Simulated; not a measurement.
# AlBe (quartet): PBE, BLYP, r2SCAN, B97M-V, PBE0, B3LYP over vertical spin and charge gaps, def2-QZVPP

How well do these functionals follow the top wave-function level for AlBe (quartet) over vertical spin and charge gaps?

The runs use an electronic-structure code, Gaussian basis; def2-QZVPP, all electrons in the functionals.

The runs, in order: PBE, BLYP, r2SCAN, B97M-V, PBE0, B3LYP, at charge 0, quartet; charge 0, doublet; charge 0, sextet; charge 1, triplet; charge 1, quintet.

### 1 The system

The geometry is a PBE0/def2-TZVP stationary point (not a proven minimum).

2 atoms, charge 0, spin multiplicity 4.

Atoms are counted from 1 here; the program's logs count them from 0.

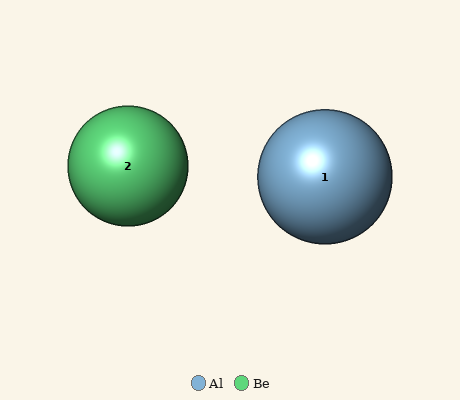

The structure; aluminium light blue, beryllium green; atoms are numbered from 1 in the order of the file.

As a file:

```xyz
2
AlBe
Al    0.00000    0.00000    0.00000
Be    0.00000    0.00000    2.11730
```

No dispersion term is added; B97M-V holds VV10 nonlocal correlation. B3LYP takes the VWN-RPA correlation.

The geometry shown and the zero of energy belong to the point charge 0, quartet. The yardstick, UCCSD(T), and other wave-function levels (R restricted, U unrestricted, valence and pair active spaces) come from earlier runs.

### 2 PBE, charge 0, quartet

Input file in.yaml:

```yaml
crystal:
  periodic: [false, false, false]
  atoms:
    - {symbol: Al, position_ang: [0.000000, 0.000000, 0.000000]}
    - {symbol: Be, position_ang: [0.000000, 0.000000, 2.117300]}
basis:
  gaussian: {orbitals: "def2-QZVPP.json"}
magnetization: {spin_polarized: true, initial_magnetization: 3}
hamiltonian: {xc: {name: PBE}}
output: {orbitals: {seedname: orbitals}}
```

The run is started by

```console
$ dft run in.yaml --threads 1 --pin off --events-out ev --progress --plain --max-ram 2393MiB
```

Standard output (excerpt; [...] marks lines left out):

```text
Functional definition: PBE
  name "PBE"
  cite "Perdew, Burke & Ernzerhof, Phys. Rev. Lett. 77, 3865 (1996) doi:10.1103/PhysRevLett.77.3865"
  parent pbe
[...]
510 factors; their error is unknown
[...]
mean field -6989.75070680 eV, -256.8686006517 hartree, gradient 8.0e-6 eV, S^2 3.757041; 4 other end points of the search recorded, 0 dependent functions left out
reference -6989.75074691 eV, -256.8686021256 hartree; 10, 7 occupied and 96, 99 virtual orbitals, 510 factors
Total energy: -6989.75074691 eV, -256.8686021256 hartree
```

Run time: 6 s. Hardware: 1 thread of Arm Neoverse N1, shared host.

From the report: ⟨S²⟩ of the determinant 3.757 (pure quartet: 3.75).

### 3 PBE, charge 0, doublet

Changes to in.yaml since step 2:

```diff
@@ -7,3 +7,3 @@
   gaussian: {orbitals: "def2-QZVPP.json"}
-magnetization: {spin_polarized: true, initial_magnetization: 3}
+magnetization: {spin_polarized: true, initial_magnetization: 1}
 hamiltonian: {xc: {name: PBE}}
```

Launched as before.

Standard output (excerpt; [...] marks lines left out):

```text
Functional definition: PBE
  name "PBE"
  cite "Perdew, Burke & Ernzerhof, Phys. Rev. Lett. 77, 3865 (1996) doi:10.1103/PhysRevLett.77.3865"
  parent pbe
[...]
510 factors; their error is unknown
[...]
mean field -6990.33830699 eV, -256.8901945605 hartree, gradient 2.5e-6 eV, S^2 0.762723; 12 other end points of the search recorded, 0 dependent functions left out
reference -6990.33834157 eV, -256.8901958311 hartree; 9, 8 occupied and 97, 98 virtual orbitals, 510 factors
Total energy: -6990.33834157 eV, -256.8901958311 hartree
```

Run time: 21 s. Hardware: 1 thread of Arm Neoverse N1, shared host.

From the report: ⟨S²⟩ of the determinant 0.763 (pure doublet: 0.75).

From charge 0, quartet: -13.6 kcal/mol.

### 4 PBE, charge 0, sextet

Changes to in.yaml since step 3:

```diff
@@ -7,3 +7,3 @@
   gaussian: {orbitals: "def2-QZVPP.json"}
-magnetization: {spin_polarized: true, initial_magnetization: 1}
+magnetization: {spin_polarized: true, initial_magnetization: 5}
 hamiltonian: {xc: {name: PBE}}
```

Same command.

Standard output (excerpt; [...] marks lines left out):

```text
Functional definition: PBE
  name "PBE"
  cite "Perdew, Burke & Ernzerhof, Phys. Rev. Lett. 77, 3865 (1996) doi:10.1103/PhysRevLett.77.3865"
  parent pbe
[...]
510 factors; their error is unknown
[...]
mean field -6985.82697024 eV, -256.7244059928 hartree, gradient 2.5e-5 eV, S^2 8.750015; 0 other end points of the search recorded, 0 dependent functions left out
reference -6985.82700931 eV, -256.7244074286 hartree; 11, 6 occupied and 95, 100 virtual orbitals, 510 factors
Total energy: -6985.82700931 eV, -256.7244074286 hartree
```

Wall time 3.2 s (1 thread of Arm Neoverse N1, shared host).

From the report: ⟨S²⟩ of the determinant 8.750 (pure sextet: 8.75).

From charge 0, quartet: +90.5 kcal/mol.

### 5 PBE, charge 1, triplet

Changes to in.yaml since step 4:

```diff
@@ -7,3 +7,4 @@
   gaussian: {orbitals: "def2-QZVPP.json"}
-magnetization: {spin_polarized: true, initial_magnetization: 5}
+total_charge: 1
+magnetization: {spin_polarized: true, initial_magnetization: 2}
 hamiltonian: {xc: {name: PBE}}
```

Same command.

Standard output (excerpt; [...] marks lines left out):

```text
Functional definition: PBE
  name "PBE"
  cite "Perdew, Burke & Ernzerhof, Phys. Rev. Lett. 77, 3865 (1996) doi:10.1103/PhysRevLett.77.3865"
  parent pbe
[...]
510 factors; their error is unknown
[...]
mean field -6982.88133532 eV, -256.6161559061 hartree, gradient 9.5e-6 eV, S^2 2.008245; 6 other end points of the search recorded, 0 dependent functions left out
reference -6982.88138423 eV, -256.6161577034 hartree; 9, 7 occupied and 97, 99 virtual orbitals, 510 factors
Total energy: -6982.88138423 eV, -256.6161577034 hartree
```

Wall time 8 s (1 thread of Arm Neoverse N1, shared host).

From the report: ⟨S²⟩ of the determinant 2.008 (pure triplet: 2.00).

From charge 0, quartet: +158.4 kcal/mol.

### 6 PBE, charge 1, quintet

Changes to in.yaml since step 5:

```diff
@@ -8,3 +8,3 @@
 total_charge: 1
-magnetization: {spin_polarized: true, initial_magnetization: 2}
+magnetization: {spin_polarized: true, initial_magnetization: 4}
 hamiltonian: {xc: {name: PBE}}
```

The command is unchanged.

Standard output (excerpt; [...] marks lines left out):

```text
Functional definition: PBE
  name "PBE"
  cite "Perdew, Burke & Ernzerhof, Phys. Rev. Lett. 77, 3865 (1996) doi:10.1103/PhysRevLett.77.3865"
  parent pbe
[...]
510 factors; their error is unknown
[...]
mean field -6978.84535299 eV, -256.4678362912 hartree, gradient 2.4e-5 eV, S^2 6.000020; 4 other end points of the search recorded, 0 dependent functions left out
reference -6978.84540449 eV, -256.4678381838 hartree; 10, 6 occupied and 96, 100 virtual orbitals, 510 factors
Total energy: -6978.84540449 eV, -256.4678381838 hartree
```

Wall time 5.5 s (1 thread of Arm Neoverse N1, shared host).

From the report: ⟨S²⟩ of the determinant 6.000 (pure quintet: 6.00).

From charge 0, quartet: +251.5 kcal/mol.

### 7 BLYP, charge 0, quartet

Input file in.yaml:

```yaml
crystal:
  periodic: [false, false, false]
  atoms:
    - {symbol: Al, position_ang: [0.000000, 0.000000, 0.000000]}
    - {symbol: Be, position_ang: [0.000000, 0.000000, 2.117300]}
basis:
  gaussian: {orbitals: "def2-QZVPP.json"}
magnetization: {spin_polarized: true, initial_magnetization: 3}
hamiltonian: {xc: {name: BLYP}}
```

Launched as before.

Standard output (excerpt; [...] marks lines left out):

```text
Functional definition: BLYP
  name "BLYP"
  cite "Becke, Phys. Rev. A 38, 3098 (1988) doi:10.1103/PhysRevA.38.3098"
  cite "Lee, Yang & Parr, Phys. Rev. B 37, 785 (1988) doi:10.1103/PhysRevB.37.785"
[...]
510 factors; their error is unknown
[...]
mean field -6994.10504784 eV, -257.0286197333 hartree, gradient 6.6e-6 eV, S^2 3.753770; 4 other end points of the search recorded, 0 dependent functions left out
reference -6994.10528225 eV, -257.0286283479 hartree; 10, 7 occupied and 96, 99 virtual orbitals, 510 factors
Total energy: -6994.10528225 eV, -257.0286283479 hartree
```

Wall time 9.5 s (1 thread of Arm Neoverse N1, shared host).

From the report: ⟨S²⟩ of the determinant 3.754 (pure quartet: 3.75).

### 8 BLYP, charge 0, doublet

Changes to in.yaml since step 7:

```diff
@@ -7,3 +7,3 @@
   gaussian: {orbitals: "def2-QZVPP.json"}
-magnetization: {spin_polarized: true, initial_magnetization: 3}
+magnetization: {spin_polarized: true, initial_magnetization: 1}
 hamiltonian: {xc: {name: BLYP}}
```

Launched as before.

Standard output (excerpt; [...] marks lines left out):

```text
Functional definition: BLYP
  name "BLYP"
  cite "Becke, Phys. Rev. A 38, 3098 (1988) doi:10.1103/PhysRevA.38.3098"
  cite "Lee, Yang & Parr, Phys. Rev. B 37, 785 (1988) doi:10.1103/PhysRevB.37.785"
[...]
510 factors; their error is unknown
[...]
mean field -6994.97085978 eV, -257.0604377355 hartree, gradient 2.7e-6 eV, S^2 0.754150; 10 other end points of the search recorded, 0 dependent functions left out
reference -6994.97109184 eV, -257.0604462634 hartree; 9, 8 occupied and 97, 98 virtual orbitals, 510 factors
Total energy: -6994.97109184 eV, -257.0604462634 hartree
```

It took 15 s on 1 thread of Arm Neoverse N1, shared host.

From the report: ⟨S²⟩ of the determinant 0.754 (pure doublet: 0.75).

From charge 0, quartet: -20.0 kcal/mol.

### 9 BLYP, charge 0, sextet

Changes to in.yaml since step 8:

```diff
@@ -7,3 +7,3 @@
   gaussian: {orbitals: "def2-QZVPP.json"}
-magnetization: {spin_polarized: true, initial_magnetization: 1}
+magnetization: {spin_polarized: true, initial_magnetization: 5}
 hamiltonian: {xc: {name: BLYP}}
```

Same command.

Standard output (excerpt; [...] marks lines left out):

```text
Functional definition: BLYP
  name "BLYP"
  cite "Becke, Phys. Rev. A 38, 3098 (1988) doi:10.1103/PhysRevA.38.3098"
  cite "Lee, Yang & Parr, Phys. Rev. B 37, 785 (1988) doi:10.1103/PhysRevB.37.785"
[...]
510 factors; their error is unknown
[...]
mean field -6989.86790126 eV, -256.8729074686 hartree, gradient 3.9e-5 eV, S^2 8.750014; 0 other end points of the search recorded, 0 dependent functions left out
reference -6989.86822148 eV, -256.8729192365 hartree; 11, 6 occupied and 95, 100 virtual orbitals, 510 factors
Total energy: -6989.86822148 eV, -256.8729192365 hartree
```

Wall time 3 s (1 thread of Arm Neoverse N1, shared host).

From the report: ⟨S²⟩ of the determinant 8.750 (pure sextet: 8.75).

From charge 0, quartet: +97.7 kcal/mol.

### 10 BLYP, charge 1, triplet

Changes to in.yaml since step 9:

```diff
@@ -7,3 +7,4 @@
   gaussian: {orbitals: "def2-QZVPP.json"}
-magnetization: {spin_polarized: true, initial_magnetization: 5}
+total_charge: 1
+magnetization: {spin_polarized: true, initial_magnetization: 2}
 hamiltonian: {xc: {name: BLYP}}
```

The command is unchanged.

Standard output (excerpt; [...] marks lines left out):

```text
Functional definition: BLYP
  name "BLYP"
  cite "Becke, Phys. Rev. A 38, 3098 (1988) doi:10.1103/PhysRevA.38.3098"
  cite "Lee, Yang & Parr, Phys. Rev. B 37, 785 (1988) doi:10.1103/PhysRevB.37.785"
[...]
510 factors; their error is unknown
[...]
mean field -6987.56712256 eV, -256.7883554108 hartree, gradient 8.2e-6 eV, S^2 2.005378; 6 other end points of the search recorded, 0 dependent functions left out
reference -6987.56739289 eV, -256.7883653455 hartree; 9, 7 occupied and 97, 99 virtual orbitals, 510 factors
Total energy: -6987.56739289 eV, -256.7883653455 hartree
```

Run time: 9 s. Hardware: 1 thread of Arm Neoverse N1, shared host.

From the report: ⟨S²⟩ of the determinant 2.005 (pure triplet: 2.00).

From charge 0, quartet: +150.8 kcal/mol.

### 11 BLYP, charge 1, quintet

Changes to in.yaml since step 10:

```diff
@@ -8,3 +8,3 @@
 total_charge: 1
-magnetization: {spin_polarized: true, initial_magnetization: 2}
+magnetization: {spin_polarized: true, initial_magnetization: 4}
 hamiltonian: {xc: {name: BLYP}}
```

The command is unchanged.

Standard output (excerpt; [...] marks lines left out):

```text
Functional definition: BLYP
  name "BLYP"
  cite "Becke, Phys. Rev. A 38, 3098 (1988) doi:10.1103/PhysRevA.38.3098"
  cite "Lee, Yang & Parr, Phys. Rev. B 37, 785 (1988) doi:10.1103/PhysRevB.37.785"
[...]
510 factors; their error is unknown
[...]
mean field -6983.15016382 eV, -256.6260351713 hartree, gradient 7.9e-6 eV, S^2 6.000013; 4 other end points of the search recorded, 0 dependent functions left out
reference -6983.15050952 eV, -256.6260478756 hartree; 10, 6 occupied and 96, 100 virtual orbitals, 510 factors
Total energy: -6983.15050952 eV, -256.6260478756 hartree
```

Run time: 6.5 s. Hardware: 1 thread of Arm Neoverse N1, shared host.

From the report: ⟨S²⟩ of the determinant 6.000 (pure quintet: 6.00).

From charge 0, quartet: +252.6 kcal/mol.

### 12 r2SCAN, charge 0, quartet

Input file in.yaml:

```yaml
crystal:
  periodic: [false, false, false]
  atoms:
    - {symbol: Al, position_ang: [0.000000, 0.000000, 0.000000]}
    - {symbol: Be, position_ang: [0.000000, 0.000000, 2.117300]}
basis:
  gaussian: {orbitals: "def2-QZVPP.json"}
magnetization: {spin_polarized: true, initial_magnetization: 3}
hamiltonian: {xc: {name: r2SCAN}}
```

Same command.

Standard output (excerpt; [...] marks lines left out):

```text
Functional definition: r2SCAN
  name "r2SCAN"
  cite "Furness, Kaplan, Ning, Perdew & Sun, J. Phys. Chem. Lett. 11, 8208 (2020) doi:10.1021/acs.jpclett.0c02405"
  cite "Furness, Kaplan, Ning, Perdew & Sun, J. Phys. Chem. Lett. 11, 9248 (2020) doi:10.1021/acs.jpclett.0c03077"
  parent r2scan
[...]
510 factors; their error is unknown
[...]
mean field -6993.27259817 eV, -256.9980277723 hartree, gradient 8.3e-6 eV, S^2 3.772253; 4 other end points of the search recorded, 0 dependent functions left out
reference -6993.27262100 eV, -256.9980286112 hartree; 10, 7 occupied and 96, 99 virtual orbitals, 510 factors
Total energy: -6993.27262100 eV, -256.9980286112 hartree
```

Run time: 20 s. Hardware: 1 thread of Arm Neoverse N1, shared host.

From the report: ⟨S²⟩ of the determinant 3.772 (pure quartet: 3.75).

### 13 r2SCAN, charge 0, doublet

Changes to in.yaml since step 12:

```diff
@@ -7,3 +7,3 @@
   gaussian: {orbitals: "def2-QZVPP.json"}
-magnetization: {spin_polarized: true, initial_magnetization: 3}
+magnetization: {spin_polarized: true, initial_magnetization: 1}
 hamiltonian: {xc: {name: r2SCAN}}
```

The command is unchanged.

Standard output (excerpt; [...] marks lines left out):

```text
Functional definition: r2SCAN
  name "r2SCAN"
  cite "Furness, Kaplan, Ning, Perdew & Sun, J. Phys. Chem. Lett. 11, 8208 (2020) doi:10.1021/acs.jpclett.0c02405"
  cite "Furness, Kaplan, Ning, Perdew & Sun, J. Phys. Chem. Lett. 11, 9248 (2020) doi:10.1021/acs.jpclett.0c03077"
  parent r2scan
[...]
510 factors; their error is unknown
[...]
mean field -6993.68893609 eV, -257.0133279085 hartree, gradient 8.0e-6 eV, S^2 1.156169; 20 other end points of the search recorded, 0 dependent functions left out
reference -6993.68895895 eV, -257.0133287486 hartree; 9, 8 occupied and 97, 98 virtual orbitals, 510 factors
Total energy: -6993.68895895 eV, -257.0133287486 hartree
```

It took 67 s on 1 thread of Arm Neoverse N1, shared host.

From the report: ⟨S²⟩ of the determinant 1.156 (pure doublet: 0.75).

From charge 0, quartet: -9.6 kcal/mol.

### 14 r2SCAN, charge 0, sextet

Changes to in.yaml since step 13:

```diff
@@ -7,3 +7,3 @@
   gaussian: {orbitals: "def2-QZVPP.json"}
-magnetization: {spin_polarized: true, initial_magnetization: 1}
+magnetization: {spin_polarized: true, initial_magnetization: 5}
 hamiltonian: {xc: {name: r2SCAN}}
```

Launched as before.

Standard output (excerpt; [...] marks lines left out):

```text
Functional definition: r2SCAN
  name "r2SCAN"
  cite "Furness, Kaplan, Ning, Perdew & Sun, J. Phys. Chem. Lett. 11, 8208 (2020) doi:10.1021/acs.jpclett.0c02405"
  cite "Furness, Kaplan, Ning, Perdew & Sun, J. Phys. Chem. Lett. 11, 9248 (2020) doi:10.1021/acs.jpclett.0c03077"
  parent r2scan
[...]
510 factors; their error is unknown
[...]
mean field -6989.86886270 eV, -256.8729428010 hartree, gradient 2.8e-5 eV, S^2 8.750092; 0 other end points of the search recorded, 0 dependent functions left out
reference -6989.86888218 eV, -256.8729435167 hartree; 11, 6 occupied and 95, 100 virtual orbitals, 510 factors
Total energy: -6989.86888218 eV, -256.8729435167 hartree
```

It took 6 s on 1 thread of Arm Neoverse N1, shared host.

From the report: ⟨S²⟩ of the determinant 8.750 (pure sextet: 8.75).

From charge 0, quartet: +78.5 kcal/mol.

### 15 r2SCAN, charge 1, triplet

Changes to in.yaml since step 14:

```diff
@@ -7,3 +7,4 @@
   gaussian: {orbitals: "def2-QZVPP.json"}
-magnetization: {spin_polarized: true, initial_magnetization: 5}
+total_charge: 1
+magnetization: {spin_polarized: true, initial_magnetization: 2}
 hamiltonian: {xc: {name: r2SCAN}}
```

Launched as before.

Standard output (excerpt; [...] marks lines left out):

```text
Functional definition: r2SCAN
  name "r2SCAN"
  cite "Furness, Kaplan, Ning, Perdew & Sun, J. Phys. Chem. Lett. 11, 8208 (2020) doi:10.1021/acs.jpclett.0c02405"
  cite "Furness, Kaplan, Ning, Perdew & Sun, J. Phys. Chem. Lett. 11, 9248 (2020) doi:10.1021/acs.jpclett.0c03077"
  parent r2scan
[...]
510 factors; their error is unknown
[...]
mean field -6986.36740868 eV, -256.7442667391 hartree, gradient 7.5e-6 eV, S^2 2.021512; 6 other end points of the search recorded, 0 dependent functions left out
reference -6986.36742857 eV, -256.7442674699 hartree; 9, 7 occupied and 97, 99 virtual orbitals, 510 factors
Total energy: -6986.36742857 eV, -256.7442674699 hartree
```

It took 23 s on 1 thread of Arm Neoverse N1, shared host.

From the report: ⟨S²⟩ of the determinant 2.022 (pure triplet: 2.00).

From charge 0, quartet: +159.2 kcal/mol.

### 16 r2SCAN, charge 1, quintet

Changes to in.yaml since step 15:

```diff
@@ -8,3 +8,3 @@
 total_charge: 1
-magnetization: {spin_polarized: true, initial_magnetization: 2}
+magnetization: {spin_polarized: true, initial_magnetization: 4}
 hamiltonian: {xc: {name: r2SCAN}}
```

Launched as before.

Standard output (excerpt; [...] marks lines left out):

```text
Functional definition: r2SCAN
  name "r2SCAN"
  cite "Furness, Kaplan, Ning, Perdew & Sun, J. Phys. Chem. Lett. 11, 8208 (2020) doi:10.1021/acs.jpclett.0c02405"
  cite "Furness, Kaplan, Ning, Perdew & Sun, J. Phys. Chem. Lett. 11, 9248 (2020) doi:10.1021/acs.jpclett.0c03077"
  parent r2scan
[...]
510 factors; their error is unknown
[...]
mean field -6982.80615612 eV, -256.6133931213 hartree, gradient 2.3e-5 eV, S^2 6.000093; 4 other end points of the search recorded, 0 dependent functions left out
reference -6982.80617510 eV, -256.6133938189 hartree; 10, 6 occupied and 96, 100 virtual orbitals, 510 factors
Total energy: -6982.80617510 eV, -256.6133938189 hartree
```

It took 12 s on 1 thread of Arm Neoverse N1, shared host.

From the report: ⟨S²⟩ of the determinant 6.000 (pure quintet: 6.00).

From charge 0, quartet: +241.4 kcal/mol.

### 17 B97M-V, charge 0, quartet

Input file in.yaml:

```yaml
crystal:
  periodic: [false, false, false]
  atoms:
    - {symbol: Al, position_ang: [0.000000, 0.000000, 0.000000]}
    - {symbol: Be, position_ang: [0.000000, 0.000000, 2.117300]}
basis:
  gaussian: {orbitals: "def2-QZVPP.json"}
magnetization: {spin_polarized: true, initial_magnetization: 3}
hamiltonian: {xc: {name: B97M-V}}
```

The command is unchanged.

Standard output (excerpt; [...] marks lines left out):

```text
Functional definition: B97M-V
  name "B97M-V"
  cite "Mardirossian & Head-Gordon, J. Chem. Phys. 142, 074111 (2015) doi:10.1063/1.4907719"
  cite "Becke, J. Chem. Phys. 107, 8554 (1997) doi:10.1063/1.475007"
  cite "Vydrov & Van Voorhis, J. Chem. Phys. 133, 244103 (2010) doi:10.1063/1.3521275"
  # Of w^i u^j: cxij and so on, Table III.
[...]
  gx(w, u) = cx00 + cx01*u + cx02*u^2 + (cx10 + cx11*u)*w
[...]
  gos(w, u) = cos00 + cos01*u + cos03*u^3 + cos10*w + cos32*w^3*u^2
[...]
      + integral(e_c_pw_mod_opposite_spin*gos(b97_w_opposite, b97_u_opposite)) + vv10(b, c)
510 factors; their error is unknown
[...]
mean field -6993.13375206 eV, -256.9929252718 hartree, gradient 8.9e-6 eV, S^2 3.755085; 4 other end points of the search recorded, 0 dependent functions left out
reference -6993.13380803 eV, -256.9929273287 hartree; 10, 7 occupied and 96, 99 virtual orbitals, 510 factors
Total energy: -6993.13380803 eV, -256.9929273287 hartree
```

Run time: 22 s. Hardware: 1 thread of Arm Neoverse N1, shared host.

From the report: ⟨S²⟩ of the determinant 3.755 (pure quartet: 3.75).

### 18 B97M-V, charge 0, doublet

Changes to in.yaml since step 17:

```diff
@@ -7,3 +7,3 @@
   gaussian: {orbitals: "def2-QZVPP.json"}
-magnetization: {spin_polarized: true, initial_magnetization: 3}
+magnetization: {spin_polarized: true, initial_magnetization: 1}
 hamiltonian: {xc: {name: B97M-V}}
```

Launched as before.

Standard output (excerpt; [...] marks lines left out):

```text
Functional definition: B97M-V
  name "B97M-V"
  cite "Mardirossian & Head-Gordon, J. Chem. Phys. 142, 074111 (2015) doi:10.1063/1.4907719"
  cite "Becke, J. Chem. Phys. 107, 8554 (1997) doi:10.1063/1.475007"
  cite "Vydrov & Van Voorhis, J. Chem. Phys. 133, 244103 (2010) doi:10.1063/1.3521275"
  # Of w^i u^j: cxij and so on, Table III.
[...]
  gx(w, u) = cx00 + cx01*u + cx02*u^2 + (cx10 + cx11*u)*w
[...]
  gos(w, u) = cos00 + cos01*u + cos03*u^3 + cos10*w + cos32*w^3*u^2
[...]
      + integral(e_c_pw_mod_opposite_spin*gos(b97_w_opposite, b97_u_opposite)) + vv10(b, c)
510 factors; their error is unknown
[...]
mean field -6993.71724715 eV, -257.0143683208 hartree, gradient 5.7e-6 eV, S^2 0.760457; 15 other end points of the search recorded, 0 dependent functions left out
reference -6993.71729752 eV, -257.0143701720 hartree; 9, 8 occupied and 97, 98 virtual orbitals, 510 factors
Total energy: -6993.71729752 eV, -257.0143701720 hartree
```

Run time: 75 s. Hardware: 1 thread of Arm Neoverse N1, shared host; peak memory 0.27 GiB.

From the report: ⟨S²⟩ of the determinant 0.760 (pure doublet: 0.75).

From charge 0, quartet: -13.5 kcal/mol.

[end of part 1 of 2]
